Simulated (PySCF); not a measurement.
# CH2F2 (difluoromethane) at PBE/aug-cc-pVDZ

What is the vertical electron affinity of CH2F2 (difluoromethane) at PBE/aug-cc-pVDZ? 

The results are computed with PySCF 2.14.0.

4 further runs of the same task are left out: 4 set aside as unsound or not needed. Runs told in other sessions of the task aren't counted.

**The experiment to reproduce.**

From NIST CCCBDB, for the gas: dipole moment 1.97 D.

How close the calculation comes is told below.

## Step 1: The structure to begin with

CH2F2 has 5 atoms, charge 0, and is taken as a singlet. SMILES: `FCF`. The shape is that of a PBE0-D4/def2-TZVP optimisation.

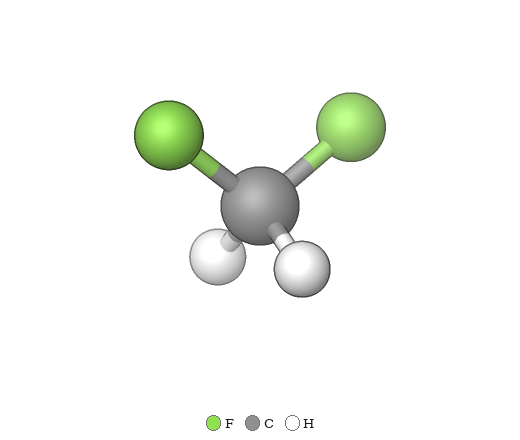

Viewed from a chosen angle; fluorine green, carbon grey, hydrogen white.

## Step 2: The energy at PBE/aug-cc-pVDZ

job.py

```python
from pyscf import gto, dft

system = gto.M(
    atom=[
    ('F', (-1.073300, 0.191200, 0.698300)),
    ('C', (0.010100, -0.016900, -0.082300)),
    ('F', (1.090500, -0.179200, 0.713200)),
    ('H', (-0.142700, -0.932900, -0.659500)),
    ('H', (0.165300, 0.864200, -0.711100)),
],
    basis='aug-cc-pvdz',
    verbose=4,
    max_memory=1860,
)

mf = dft.RKS(system, xc='pbe')
mf.grids.level = 5
mf.conv_tol = 1e-10
mf.kernel()
if not mf.converged:
    mf = mf.newton().run(mf.mo_coeff, mf.mo_occ)

e_final = mf.e_tot
print(f'total energy: {e_final:.8f} hartree')
```

Launch:

```
$ OMP_NUM_THREADS=1 python job.py
```

The log of the run:

```text
PySCF version 2.14.0

[INPUT] num. atoms = 5
[INPUT] num. electrons = 26
[INPUT] charge = 0
[INPUT] spin (= nelec alpha-beta = 2S) = 0
[INPUT] symmetry False subgroup None
[INPUT] Mole.unit = angstrom
[INPUT] Symbol           X                Y                Z      unit          X                Y                Z       unit  Magmom
[INPUT]  1 F     -1.073300000000   0.191200000000   0.698300000000 AA   -2.028243049496   0.361315635017   1.319595752784 Bohr   0.0
[INPUT]  2 C      0.010100000000  -0.016900000000  -0.082300000000 AA    0.019086233858  -0.031936371505  -0.155524460052 Bohr   0.0
[INPUT]  3 F      1.090500000000  -0.179200000000   0.713200000000 AA    2.060746338838  -0.338638921522   1.347752672040 Bohr   0.0
[INPUT]  4 H     -0.142700000000  -0.932900000000  -0.659500000000 AA   -0.269663917975  -1.762925501607  -1.246274379151 Bohr   0.0
[INPUT]  5 H      0.165300000000   0.864200000000  -0.711100000000 AA    0.312371728391   1.633101316849  -1.343784247178 Bohr   0.0

nuclear repulsion = 77.4682105673984
number of shells = 34
number of NR pGTOs = 127
number of NR cGTOs = 87
basis = aug-cc-pvdz
ecp = {}

******** <class 'pyscf.dft.rks.RKS'> ********
method = RKS
initial guess = minao
damping factor = 0
level_shift factor = 0
DIIS = <class 'pyscf.scf.diis.CDIIS'>
diis_start_cycle = 1
diis_space = 8
diis_damp = 0
SCF conv_tol = 1e-10
SCF conv_tol_grad = None
SCF max_cycles = 50
direct_scf = True
direct_scf_tol = 1e-13
XC library pyscf.dft.libxc version 7.0.0
    S. Lehtola, C. Steigemann, M. J.T. Oliveira, and M. A.L. Marques.,  SoftwareX 7, 1–5 (2018)
XC functionals = pbe
    J. P. Perdew, K. Burke, and M. Ernzerhof.,  Phys. Rev. Lett. 77, 3865 (1996)
    J. P. Perdew, K. Burke, and M. Ernzerhof.,  Phys. Rev. Lett. 78, 1396 (1997)
    J. P. Perdew, K. Burke, and M. Ernzerhof.,  Phys. Rev. Lett. 77, 3865 (1996)
    J. P. Perdew, K. Burke, and M. Ernzerhof.,  Phys. Rev. Lett. 78, 1396 (1997)
radial grids:
    Treutler-Ahlrichs [JCP 102, 346 (1995); DOI:10.1063/1.469408] (M4) radial grids

becke partition: Becke, JCP 88, 2547 (1988); DOI:10.1063/1.454033
pruning grids: <function nwchem_prune>
grids dens level: 5
symmetrized grids: False
atomic radii adjust function: <function treutler_atomic_radii_adjust>
small_rho_cutoff = 0
Set gradient conv threshold to 1e-05
Initial guess from minao.
tot grids = 177816
init E= -239.010678408422
  HOMO = -0.343354060462091  LUMO = -0.0188702801678922  gap/eV = 8.82965
cycle= 1 E= -238.730710829371  delta_E= 0.28  |g|= 0.533  |ddm|= 2.53
  HOMO = -0.244202095343886  LUMO = -0.0194162418465273  gap/eV = 6.11673
cycle= 2 E= -238.599755886152  delta_E= 0.131  |g|= 1.05  |ddm|= 0.85
  HOMO = -0.296210245128989  LUMO = -0.0136851346200002  gap/eV = 7.68790
cycle= 3 E= -238.776461872159  delta_E= -0.177  |g|= 0.0397  |ddm|= 0.58
  HOMO = -0.298460504882285  LUMO = -0.0152228920439672  gap/eV = 7.70729
cycle= 4 E= -238.776764099845  delta_E= -0.000302  |g|= 0.00758  |ddm|= 0.0353
  HOMO = -0.297685863702763  LUMO = -0.0149543705254667  gap/eV = 7.69352
cycle= 5 E= -238.776774875782  delta_E= -1.08e-05  |g|= 0.00332  |ddm|= 0.00816
  HOMO = -0.298078773787699  LUMO = -0.0150334896395368  gap/eV = 7.70205
cycle= 6 E= -238.776777292453  delta_E= -2.42e-06  |g|= 0.00032  |ddm|= 0.0028
  HOMO = -0.298051552890249  LUMO = -0.01502898766834  gap/eV = 7.70144
cycle= 7 E= -238.776777311743  delta_E= -1.93e-08  |g|= 5.11e-05  |ddm|= 0.000241
  HOMO = -0.29805395784837  LUMO = -0.0150293645164847  gap/eV = 7.70149
cycle= 8 E= -238.776777312154  delta_E= -4.12e-10  |g|= 1.35e-05  |ddm|= 3.68e-05
  HOMO = -0.298054556323313  LUMO = -0.015029623529462  gap/eV = 7.70150
cycle= 9 E= -238.776777312179  delta_E= -2.51e-11  |g|= 5.91e-06  |ddm|= 1.06e-05
  HOMO = -0.298055321015587  LUMO = -0.0150298772825943  gap/eV = 7.70151
Extra cycle  E= -238.776777312161  delta_E= 1.77e-11  |g|= 1.24e-05  |ddm|= 1.03e-05
converged SCF energy = -238.776777312161
total energy: -238.77677731 hartree
```

Run time: 4.2 s. Hardware: 1 thread of AMD EPYC 9R45 (Zen 5), shared host; peak memory 0.42 GiB.

## Step 3: The doublet anion at the same level

job.py

```python
from pyscf import gto, dft

mol = gto.M(
    atom='''
F       -1.073300       0.191200       0.698300
C        0.010100      -0.016900      -0.082300
F        1.090500      -0.179200       0.713200
H       -0.142700      -0.932900      -0.659500
H        0.165300       0.864200      -0.711100
''',
    charge=-1,
    basis='aug-cc-pvdz',
    max_memory=1860,
    spin=1,
    verbose=3,
)

calc0 = dft.UKS(mol, xc='pbe')
calc0.conv_tol = 1e-10
calc0.grids.level = 5
calc0.kernel()
if not calc0.converged:
    calc0 = calc0.newton().run(calc0.mo_coeff, calc0.mo_occ)

energy = calc0.e_tot
print('Final energy', energy)
```

Launch:

```
$ OMP_NUM_THREADS=1 python job.py
```

The log of the run:

```text
converged SCF energy = -238.756604406286  <S^2> = 0.75004182  2S+1 = 2.0000418
Final energy -238.7566044062855
```

It took 8.1 s on 1 thread of AMD EPYC 9R45 (Zen 5), shared host; peak memory 0.44 GiB.

## Step 4: Outcome

Level: PBE/aug-cc-pVDZ.

```
                                         quantity          value
                      singlet CH2F2: total energy  -238.77678 Eh
                     singlet CH2F2: dipole moment         1.78 D
                       singlet CH2F2: HOMO energy       -8.11 eV
                       singlet CH2F2: LUMO energy       -0.41 eV
                     singlet CH2F2: HOMO–LUMO gap        7.70 eV
                      doublet anion: total energy  -238.75660 Eh
doublet anion: HOMO energy (highest over α and β)        1.84 eV
 doublet anion: LUMO energy (lowest over α and β)        2.30 eV
                              doublet anion: ⟨S²⟩          0.750
vertical electron affinity (to the doublet anion)      -0.549 eV
```

**Reading.** The anion lies 0.55 eV (53.0 kJ/mol) above the neutral: the electron isn't bound at this level, and such a value depends on the basis. Mulliken charges (singlet CH2F2) run from -0.32 on F1 to +1.25 on C2; in a basis this large or diffuse they mean little. At PBE/aug-cc-pVDZ: Experiment gives 1.97 D for the dipole moment (NIST CCCBDB), so the computed value is 0.19 D (10 %) too low. The HOMO (doublet anion) lies at positive energy, 1.84 eV, from the functional's self-interaction, a short basis or an electron that isn't bound; only total energies against the neutral tell.
